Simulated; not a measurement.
Molecular dynamics of C₂H₈AlNO

- system: C₂H₈AlNO
- method: RKS revPBE-d3bj/def2-SVP

The geometry comes from this level: PBE0-D4/def2-TZVP. Figures and captions count atoms from 1; the log counts them from 0 in places.

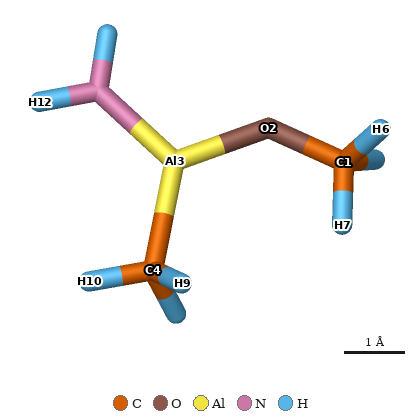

*The starting structure (stick view, seen at a tilt; atoms are numbered from 1 in the order of the input). Sticks mark near contacts.*

Results in brief

| quantity | value |
| --- | --- |
| outcome | finished |
| mean temperature over the second half | 462 K |
| trajectory | 30 steps, 30 fs |
| ensemble | nve |
| temperature in the input | 1000 K |
| time step | 1 fs |
| potential energy (last step) | −12330.7481 eV |
| mean-field energy (last step) | −12330.2243 eV |
| dispersion energy (last step) | −0.5238 eV |
| SCF solution under orbital rotations (last step) | stable |
| largest force (length of the vector) (last step) | 2.696 eV/Å |
| dipole moment (last step) | 1.80 D |
| hardware | 4 threads of Arm Neoverse V1, 23 GiB of memory available, shared host |
| wall time | 36 s (CPU time 2.2 min) |
| peak memory | 0.48 GiB |

So short a trajectory is not equilibrated.

The input
```yaml
crystal:
  periodic: [false, false, false]
  atoms:
    - {symbol: C, position_ang: [-1.384588, 0.307549, -1.780280]}
    - {symbol: O, position_ang: [-1.114828, -0.433987, -0.632556]}
    - {symbol: Al, position_ang: [0.097526, -0.383584, 0.547859]}
    - {symbol: C, position_ang: [1.541029, 0.920236, 0.488565]}
    - {symbol: N, position_ang: [-0.041860, -1.591845, 1.826335]}
    - {symbol: H, position_ang: [-2.370428, 0.781192, -1.706918]}
    - {symbol: H, position_ang: [-0.646228, 1.101398, -1.959332]}
    - {symbol: H, position_ang: [-1.393792, -0.342761, -2.662661]}
    - {symbol: H, position_ang: [1.154550, 1.943656, 0.515801]}
    - {symbol: H, position_ang: [2.231465, 0.806134, 1.328166]}
    - {symbol: H, position_ang: [2.123882, 0.827597, -0.432945]}
    - {symbol: H, position_ang: [0.598087, -1.690648, 2.596268]}
    - {symbol: H, position_ang: [-0.774314, -2.279737, 1.886296]}
basis:
  gaussian: {orbitals: def2-SVP}
hamiltonian: {xc: {name: revPBE}, dispersion: d3bj}
md: {timestep: 1 fs, n_steps: 30, ensemble: nve, temperature: 1000, initial_velocities: maxwell_boltzmann, seed: 848}
```

Command:
```bash
dft run in.yaml --threads 4 --pin off --events-out ev --progress --plain --max-ram 10444MiB
```

What the program printed
```
Functional definition: revPBE
  name "revPBE"
  cite "Zhang & Yang, Phys. Rev. Lett. 80, 890 (1998) doi:10.1103/PhysRevLett.80.890"
  cite "Perdew, Burke & Ernzerhof, Phys. Rev. Lett. 77, 3865 (1996) doi:10.1103/PhysRevLett.77.3865"
  parameter kappa = 1.245
  parameter beta = 0.06672455060314922
  exchange = pbe_x(kappa = kappa, mu = beta*pi^2/3)
  correlation = pbe_c(beta = beta)
1288 factors; their error is unknown
mean field evaluation 1: about -12310.3414 eV, gradient 9.7e1 eV
mean field evaluation 2: about -12264.0790 eV, gradient 1.6e2 eV
mean field evaluation 4: about -12330.5883 eV, gradient 1.4e1 eV
mean field evaluation 8: about -12331.0498 eV, gradient 2.4e-1 eV
mean field evaluation 16: about -12330.9946 eV, gradient 3.2e-4 eV
mean field -12330.99458548 eV, -453.1556927680 hartree, gradient 6.1e-5 eV, S^2 0.000000; 0 other end points of the search recorded, 0 dependent functions left out
the calculation of the forces begins
reference -12330.99463631 eV, -453.1556946360 hartree; 24, 24 occupied and 90, 90 virtual orbitals, 1288 factors
md step     0: t =     0.00 fs  T =  1000.0 K  F+E_penalty+E_count = -12331.53081853 eV  E_kin = 1.421860 eV  conserved = -12330.10895854 eV  (30 SCF iters)
these checks for a lower state are left out or cut short: starts, cluster_reference, orbital_swaps, neighbouring_geometries, increment
1288 factors; their error is unknown
mean field -12330.86098063 eV, -453.1507828802 hartree, gradient 2.6e-5 eV, S^2 0.000000; 0 other end points of the search recorded, 0 dependent functions left out
the calculation of the forces begins
reference -12330.86103148 eV, -453.1507847489 hartree; 24, 24 occupied and 90, 90 virtual orbitals, 1288 factors
md step     1: t =     1.00 fs  T =   916.3 K  F+E_penalty+E_count = -12331.39698233 eV  E_kin = 1.302887 eV  conserved = -12330.09409560 eV  (29 SCF iters, 3 dispersion substeps)
[... from here on the SCF iterations and repeated set-up lines of each step are left out, up to the last step ...]
md step     2: t =     2.00 fs  T =   816.0 K  F+E_penalty+E_count = -12331.24135090 eV  E_kin = 1.160269 eV  conserved = -12330.08108236 eV  (30 SCF iters, 3 dispersion substeps)
md step     3: t =     3.00 fs  T =   809.2 K  F+E_penalty+E_count = -12331.24267099 eV  E_kin = 1.150569 eV  conserved = -12330.09210191 eV  (29 SCF iters, 3 dispersion substeps)
md step     4: t =     4.00 fs  T =   817.4 K  F+E_penalty+E_count = -12331.26394884 eV  E_kin = 1.162239 eV  conserved = -12330.10171023 eV  (31 SCF iters, 3 dispersion substeps)
md step     5: t =     5.00 fs  T =   749.7 K  F+E_penalty+E_count = -12331.16249410 eV  E_kin = 1.065962 eV  conserved = -12330.09653162 eV  (30 SCF iters, 3 dispersion substeps)
md step     6: t =     6.00 fs  T =   637.6 K  F+E_penalty+E_count = -12330.99593343 eV  E_kin = 0.906614 eV  conserved = -12330.08931973 eV  (30 SCF iters, 3 dispersion substeps)
md step     7: t =     7.00 fs  T =   549.7 K  F+E_penalty+E_count = -12330.86877296 eV  E_kin = 0.781538 eV  conserved = -12330.08723476 eV  (31 SCF iters, 3 dispersion substeps)
md step     8: t =     8.00 fs  T =   514.7 K  F+E_penalty+E_count = -12330.81950509 eV  E_kin = 0.731878 eV  conserved = -12330.08762739 eV  (31 SCF iters, 3 dispersion substeps)
md step     9: t =     9.00 fs  T =   532.2 K  F+E_penalty+E_count = -12330.84543381 eV  E_kin = 0.756705 eV  conserved = -12330.08872845 eV  (31 SCF iters, 3 dispersion substeps)
md step    10: t =    10.00 fs  T =   581.9 K  F+E_penalty+E_count = -12330.92213821 eV  E_kin = 0.827313 eV  conserved = -12330.09482558 eV  (31 SCF iters, 3 dispersion substeps)
md step    11: t =    11.00 fs  T =   602.0 K  F+E_penalty+E_count = -12330.95814975 eV  E_kin = 0.855912 eV  conserved = -12330.10223733 eV  (31 SCF iters, 3 dispersion substeps)
md step    12: t =    12.00 fs  T =   539.7 K  F+E_penalty+E_count = -12330.86341448 eV  E_kin = 0.767311 eV  conserved = -12330.09610347 eV  (30 SCF iters, 3 dispersion substeps)
md step    13: t =    13.00 fs  T =   459.8 K  F+E_penalty+E_count = -12330.73724840 eV  E_kin = 0.653804 eV  conserved = -12330.08344462 eV  (31 SCF iters, 3 dispersion substeps)
md step    14: t =    14.00 fs  T =   461.3 K  F+E_penalty+E_count = -12330.74614956 eV  E_kin = 0.655914 eV  conserved = -12330.09023548 eV  (31 SCF iters, 3 dispersion substeps)
md step    15: t =    15.00 fs  T =   495.8 K  F+E_penalty+E_count = -12330.80472208 eV  E_kin = 0.704892 eV  conserved = -12330.09983037 eV  (31 SCF iters, 3 dispersion substeps)
md step    16: t =    16.00 fs  T =   474.1 K  F+E_penalty+E_count = -12330.77049618 eV  E_kin = 0.674066 eV  conserved = -12330.09643013 eV  (31 SCF iters, 3 dispersion substeps)
md step    17: t =    17.00 fs  T =   408.0 K  F+E_penalty+E_count = -12330.67071757 eV  E_kin = 0.580070 eV  conserved = -12330.09064784 eV  (31 SCF iters, 3 dispersion substeps)
md step    18: t =    18.00 fs  T =   348.6 K  F+E_penalty+E_count = -12330.58450926 eV  E_kin = 0.495596 eV  conserved = -12330.08891350 eV  (32 SCF iters, 3 dispersion substeps)
md step    19: t =    19.00 fs  T =   322.2 K  F+E_penalty+E_count = -12330.54571244 eV  E_kin = 0.458130 eV  conserved = -12330.08758211 eV  (30 SCF iters, 3 dispersion substeps)
md step    20: t =    20.00 fs  T =   348.2 K  F+E_penalty+E_count = -12330.58102286 eV  E_kin = 0.495138 eV  conserved = -12330.08588488 eV  (32 SCF iters, 3 dispersion substeps)
md step    21: t =    21.00 fs  T =   431.6 K  F+E_penalty+E_count = -12330.70696657 eV  E_kin = 0.613687 eV  conserved = -12330.09327978 eV  (31 SCF iters, 3 dispersion substeps)
md step    22: t =    22.00 fs  T =   499.6 K  F+E_penalty+E_count = -12330.81489416 eV  E_kin = 0.710334 eV  conserved = -12330.10456054 eV  (31 SCF iters, 3 dispersion substeps)
md step    23: t =    23.00 fs  T =   468.5 K  F+E_penalty+E_count = -12330.76366139 eV  E_kin = 0.666127 eV  conserved = -12330.09753440 eV  (31 SCF iters, 3 dispersion substeps)
md step    24: t =    24.00 fs  T =   410.4 K  F+E_penalty+E_count = -12330.66435167 eV  E_kin = 0.583480 eV  conserved = -12330.08087118 eV  (31 SCF iters, 3 dispersion substeps)
md step    25: t =    25.00 fs  T =   459.7 K  F+E_penalty+E_count = -12330.74068698 eV  E_kin = 0.653657 eV  conserved = -12330.08702990 eV  (31 SCF iters, 3 dispersion substeps)
md step    26: t =    26.00 fs  T =   571.7 K  F+E_penalty+E_count = -12330.91428648 eV  E_kin = 0.812943 eV  conserved = -12330.10134305 eV  (31 SCF iters, 3 dispersion substeps)
md step    27: t =    27.00 fs  T =   615.1 K  F+E_penalty+E_count = -12330.97565193 eV  E_kin = 0.874560 eV  conserved = -12330.10109185 eV  (31 SCF iters, 3 dispersion substeps)
md step    28: t =    28.00 fs  T =   568.8 K  F+E_penalty+E_count = -12330.90288483 eV  E_kin = 0.808688 eV  conserved = -12330.09419653 eV  (31 SCF iters, 3 dispersion substeps)
md step    29: t =    29.00 fs  T =   495.8 K  F+E_penalty+E_count = -12330.79276158 eV  E_kin = 0.705022 eV  conserved = -12330.08773960 eV  (31 SCF iters, 3 dispersion substeps)
these checks for a lower state are left out or cut short: starts, cluster_reference, orbital_swaps, neighbouring_geometries, increment
1288 factors; their error is unknown
mean field -12330.22425193 eV, -453.1273835323 hartree, gradient 1.0e-5 eV, S^2 0.000000; 0 other end points of the search recorded, 0 dependent functions left out
the calculation of the forces begins
reference -12330.22430332 eV, -453.1273854207 hartree; 24, 24 occupied and 90, 90 virtual orbitals, 1288 factors
1288 factors; their error is unknown
mean field evaluation 256: about -12327.6039 eV, gradient 3.2e1 eV
mean field -12330.22425193 eV, -453.1273835323 hartree, gradient 1.1e-5 eV, S^2 0.000000; 1 other end points of the search recorded, 0 dependent functions left out
the calculation of the forces begins
reference -12330.22430332 eV, -453.1273854207 hartree; 24, 24 occupied and 90, 90 virtual orbitals, 1288 factors
md step    30: t =    30.00 fs  T =   466.9 K  F+E_penalty+E_count = -12330.74807743 eV  E_kin = 0.663882 eV  conserved = -12330.08419562 eV  (30 SCF iters, 3 dispersion substeps)
```

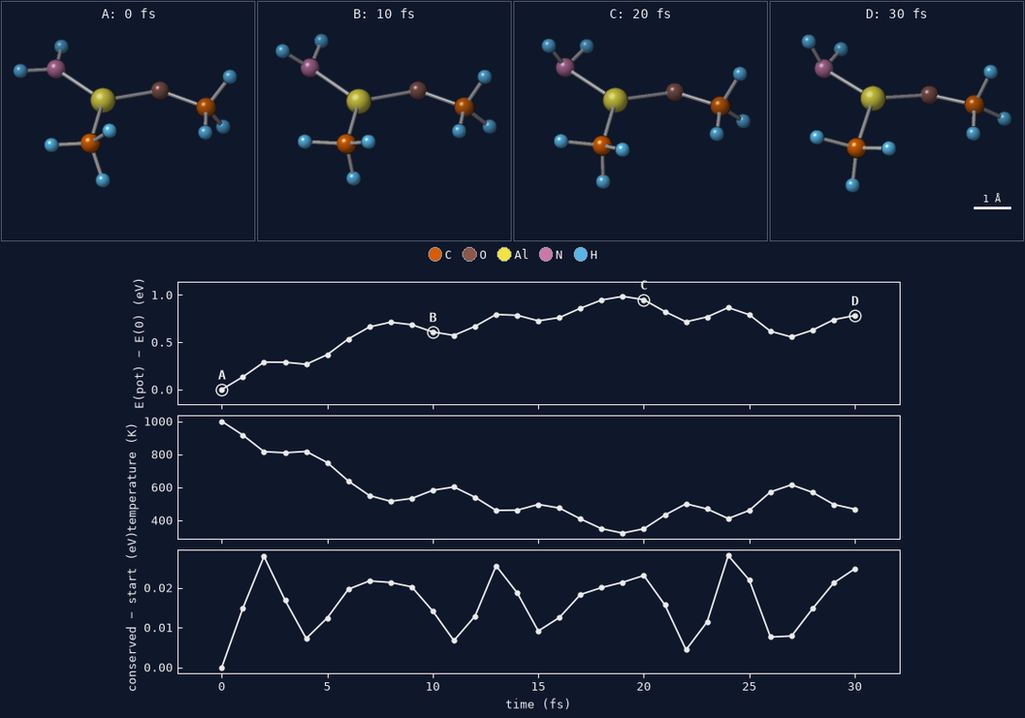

*Frames of the molecular dynamics (ball-and-stick, seen at a tilt) above the curves, on which the letters mark them.*

The trajectory kept here has 31 frames over 30 fs. The temperature starts at 1000 K, ranges from 322 to 1000 K and averages 462 K over the second half. The potential energy ends 0.783 eV above its first value. The conserved quantity stays within 0.028 eV. After an unweighted best fit of the last frame on the first, the root-mean-square displacement is 0.38 Å, and H12 has moved furthest (0.71 Å).

```
Total energy: -12330.74812882 eV, -453.1466356528 hartree
Atom 0 at    -1.452987     0.370525    -1.679371 Å, force    -1.153257    -0.254139    -1.586223 eV/Å
Atom 1 at    -1.085474    -0.621057    -0.751676 Å, force     0.196559     0.527938     0.213275 eV/Å
Atom 2 at     0.049995    -0.343510     0.565311 Å, force     1.505180     0.508690    -0.599882 eV/Å
Atom 3 at     1.699257     0.978565     0.480757 Å, force    -1.054844     0.898588     1.693343 eV/Å
Atom 4 at    -0.009973    -1.637599     1.831128 Å, force    -0.108347    -0.055000    -1.185822 eV/Å
Atom 5 at    -2.315587     1.021756    -1.325950 Å, force     0.286144    -0.524383    -0.122770 eV/Å
Atom 6 at    -0.653879     1.088271    -1.936147 Å, force     0.482531     0.167921     0.005414 eV/Å
Atom 7 at    -1.778393    -0.081619    -2.727358 Å, force     0.397167     0.462756     1.681536 eV/Å
Atom 8 at     1.365810     2.012231     0.013474 Å, force     0.705895    -1.464530     1.078586 eV/Å
Atom 9 at     2.193674     1.068028     1.598118 Å, force    -1.213899     0.152840    -2.402737 eV/Å
Atom 10 at     2.504336     0.590185    -0.157153 Å, force     0.172278    -0.295924    -0.322323 eV/Å
Atom 11 at    -0.251779    -1.289832     2.729354 Å, force     0.152304     0.608062     1.836814 eV/Å
Atom 12 at    -0.848063    -2.175307     1.617894 Å, force    -0.367709    -0.732819    -0.289214 eV/Å
Dipole moment:    -0.174921     0.294193     0.150412 e Å
```

Trajectory as extended XYZ (Å, eV, eV/Å), 8 of the 31 frames kept, from step=0 to step=30
```
13
Properties=species:S:1:pos:R:3:forces:R:3 step=0 time_fs=0.0 energy=-12331.53082 temperature=1000.0
C    -1.3846    0.3075   -1.7803    0.0662  -0.1813   0.2816
O    -1.1148   -0.4340   -0.6326   -0.5505  -0.2697  -0.2450
Al    0.0975   -0.3836    0.5479    0.4814   0.1828   0.2743
C     1.5410    0.9202    0.4886   -0.1974  -0.2025   0.0383
N    -0.0419   -1.5918    1.8263    0.0313   0.1802  -0.1794
H    -2.3704    0.7812   -1.7069   -0.5607   0.2992  -0.0381
H    -0.6462    1.1014   -1.9593    0.3705   0.4632  -0.1662
H    -1.3938   -0.3428   -2.6627   -0.0318  -0.3096  -0.5556
H     1.1545    1.9437    0.5158   -0.1967   0.5224   0.0089
H     2.2315    0.8061    1.3282    0.3637  -0.0516   0.4325
H     2.1239    0.8276   -0.4329    0.2942  -0.0439  -0.4724
H     0.5981   -1.6906    2.5963    0.4332  -0.0947   0.5541
H    -0.7743   -2.2797    1.8863   -0.5034  -0.4943   0.0670
13
Properties=species:S:1:pos:R:3:forces:R:3 step=4 time_fs=4.0 energy=-12331.26395 temperature=817.4
C    -1.4079    0.3050   -1.7891    1.0270   2.5968   0.4989
O    -1.1371   -0.4778   -0.6555    0.0521  -0.2264  -0.4477
Al    0.1229   -0.3542    0.5520   -1.0171  -0.7912   0.1989
C     1.5470    0.9452    0.5013    0.3244  -1.0831  -1.9165
N    -0.0332   -1.6332    1.8355    0.0009   0.0187   0.9545
H    -2.3685    0.8967   -1.6532    0.3471  -0.4780  -0.1317
H    -0.5852    1.1694   -1.9190   -1.1835  -1.2810   0.0167
H    -1.4549   -0.1892   -2.7850    0.0253  -0.5592   0.2508
H     1.2266    1.9785    0.3875   -0.0036   0.6515   0.3498
H     2.1778    0.6896    1.3439    0.6675   0.4234   0.7061
H     2.1302    0.6911   -0.4574   -0.3819   0.2784   0.9043
H     0.4074   -1.6159    2.7878   -0.1700   0.1446  -1.0205
H    -0.8524   -2.2587    1.9401    0.3117   0.3056  -0.3635
13
Properties=species:S:1:pos:R:3:forces:R:3 step=9 time_fs=9.0 energy=-12330.84543 temperature=532.2
C    -1.4235    0.3383   -1.7935   -0.9829  -1.1306   0.1163
O    -1.1634   -0.5348   -0.6892    0.8309   0.2896  -0.0141
Al    0.1458   -0.3243    0.5588   -2.4260  -1.7061   0.1266
C     1.5597    0.9627    0.4932    0.6246   0.4982   1.6102
N    -0.0237   -1.6813    1.8585    0.0779   1.1540  -0.5368
H    -2.3270    0.9526   -1.6111   -0.4963  -0.1853   0.0135
H    -0.6699    1.0699   -1.8772    1.8084   1.5281  -0.3675
H    -1.5243   -0.1062   -2.8534    0.0586  -0.2370   1.2497
H     1.3281    2.0811    0.3133    0.4567  -1.4207   0.5663
H     2.2083    0.6588    1.4439   -0.9224   1.1551  -1.5538
H     2.1019    0.5690   -0.3649    0.7219   0.0348  -0.7065
H     0.1768   -1.5030    2.8467    0.5423   0.2376   0.0508
H    -0.9045   -2.1926    1.9296   -0.2936  -0.2177  -0.5547
13
Properties=species:S:1:pos:R:3:forces:R:3 step=13 time_fs=13.0 energy=-12330.73725 temperature=459.8
C    -1.4403    0.3622   -1.7926    1.6196   1.0372   2.5037
O    -1.1762   -0.5776   -0.7169    1.2233   0.9271   0.3433
Al    0.1495   -0.3106    0.5649   -2.6033  -1.7935  -0.1901
C     1.5783    0.9774    0.4990   -0.8509  -2.4086  -2.7185
N    -0.0159   -1.7086    1.8746   -0.2295   1.4301  -0.8111
H    -2.3485    0.9560   -1.5787   -0.2525   0.1127   0.0909
H    -0.5732    1.1190   -1.8914   -0.8220  -0.5640  -0.1172
H    -1.5736   -0.0966   -2.7416   -0.1337  -1.0853  -1.4618
H     1.4738    2.0011    0.3343   -0.4693   2.3248  -0.5485
H     2.1308    0.8042    1.3434    2.0106  -0.4417   2.9058
H     2.1597    0.4979   -0.3478   -0.0354   0.5617   0.2929
H     0.0500   -1.3730    2.8493    0.2618  -0.0855  -0.0982
H    -0.9540   -2.1461    1.8302    0.2814  -0.0149  -0.1912
13
Properties=species:S:1:pos:R:3:forces:R:3 step=17 time_fs=17.0 energy=-12330.67072 temperature=408.0
C    -1.4424    0.3920   -1.7680    0.2756  -1.0546  -0.2688
O    -1.1773   -0.6114   -0.7411    1.4938   1.5716   0.8275
Al    0.1385   -0.3072    0.5701   -2.1748  -1.6720  -0.3354
C     1.5940    0.9721    0.4856    1.5868   1.3723   1.4396
N    -0.0106   -1.7195    1.8811   -0.4554   1.9310  -0.3254
H    -2.3989    0.9675   -1.5369    0.7339  -0.2366  -0.1228
H    -0.5543    1.1227   -1.9249   -1.0735  -0.6593   0.0695
H    -1.6311   -0.1982   -2.7519    0.2751   0.9392   0.9447
H     1.5666    2.1191    0.3022   -0.4237  -1.5781  -0.1108
H     2.2297    0.9248    1.4887   -0.9912  -0.2477  -1.5848
H     2.2291    0.4997   -0.3078    0.1580   0.3220   0.1149
H    -0.0299   -1.2613    2.8436   -0.0289  -0.7908  -1.0283
H    -0.9700   -2.1075    1.7058    0.6243   0.1030   0.3800
13
Properties=species:S:1:pos:R:3:forces:R:3 step=21 time_fs=21.0 energy=-12330.70697 temperature=431.6
C    -1.4423    0.4074   -1.7426   -1.4426  -3.3626   0.0687
O    -1.1640   -0.6305   -0.7572    1.6147   1.6369   1.3617
Al    0.1154   -0.3131    0.5733   -1.1369  -1.1671  -0.6699
C     1.6253    0.9785    0.4848    0.8274   0.6050   1.4076
N    -0.0082   -1.7108    1.8804    0.8256   1.2075  -2.5838
H    -2.3650    0.9562   -1.5058   -0.2603   0.3517   0.2341
H    -0.6466    1.0647   -1.9575    1.6402   1.3964  -0.2128
H    -1.6563   -0.1915   -2.6699    0.0021   0.5907  -0.0368
H     1.5914    2.0755    0.2445   -0.5838  -0.4929  -0.1666
H     2.2318    1.0008    1.4776   -0.8050  -0.3886  -1.0339
H     2.3229    0.5467   -0.2536    0.2503  -0.1751  -0.2552
H    -0.1140   -1.2340    2.7471   -0.1561   0.4491   1.7280
H    -0.9215   -2.0680    1.6254   -0.7756  -0.6509   0.1588
13
Properties=species:S:1:pos:R:3:forces:R:3 step=26 time_fs=26.0 energy=-12330.91429 temperature=571.7
C    -1.4533    0.3853   -1.7063    0.9062   0.6370  -0.3116
O    -1.1266   -0.6329   -0.7599    0.9895   1.2652   0.9210
Al    0.0781   -0.3292    0.5718    0.3494  -0.1503  -0.8478
C     1.6725    0.9865    0.4925   -0.7443  -0.9721  -1.6435
N    -0.0014   -1.6782    1.8527   -1.5898   1.2295   0.5712
H    -2.3530    1.0014   -1.4203    0.3385  -0.1990   0.1219
H    -0.5876    1.1443   -1.9972   -1.0982  -1.0827   0.6938
H    -1.7076   -0.1152   -2.6508   -0.1741  -0.1128  -0.4751
H     1.4926    2.0062    0.1118   -0.2852   0.1930   0.1106
H     2.1718    1.0314    1.4373    0.4796   0.1666   1.3824
H     2.4589    0.5822   -0.2119   -0.5017  -0.0912   0.2136
H    -0.2254   -1.2044    2.7963    0.4953  -0.9096  -1.2182
H    -0.9305   -2.1146    1.5849    0.8347   0.0264   0.4817
13
Properties=species:S:1:pos:R:3:forces:R:3 step=30 time_fs=30.0 energy=-12330.74808 temperature=466.9
C    -1.4530    0.3705   -1.6794   -1.1533  -0.2541  -1.5862
O    -1.0855   -0.6211   -0.7517    0.1966   0.5279   0.2133
Al    0.0500   -0.3435    0.5653    1.5052   0.5087  -0.5999
C     1.6993    0.9786    0.4808   -1.0548   0.8986   1.6933
N    -0.0100   -1.6376    1.8311   -0.1083  -0.0550  -1.1858
H    -2.3156    1.0218   -1.3259    0.2861  -0.5244  -0.1228
H    -0.6539    1.0883   -1.9361    0.4825   0.1679   0.0054
H    -1.7784   -0.0816   -2.7274    0.3972   0.4628   1.6815
H     1.3658    2.0122    0.0135    0.7059  -1.4645   1.0786
H     2.1937    1.0680    1.5981   -1.2139   0.1528  -2.4027
H     2.5043    0.5902   -0.1572    0.1723  -0.2959  -0.3223
H    -0.2518   -1.2898    2.7294    0.1523   0.6081   1.8368
H    -0.8481   -2.1753    1.6179   -0.3677  -0.7328  -0.2892
```
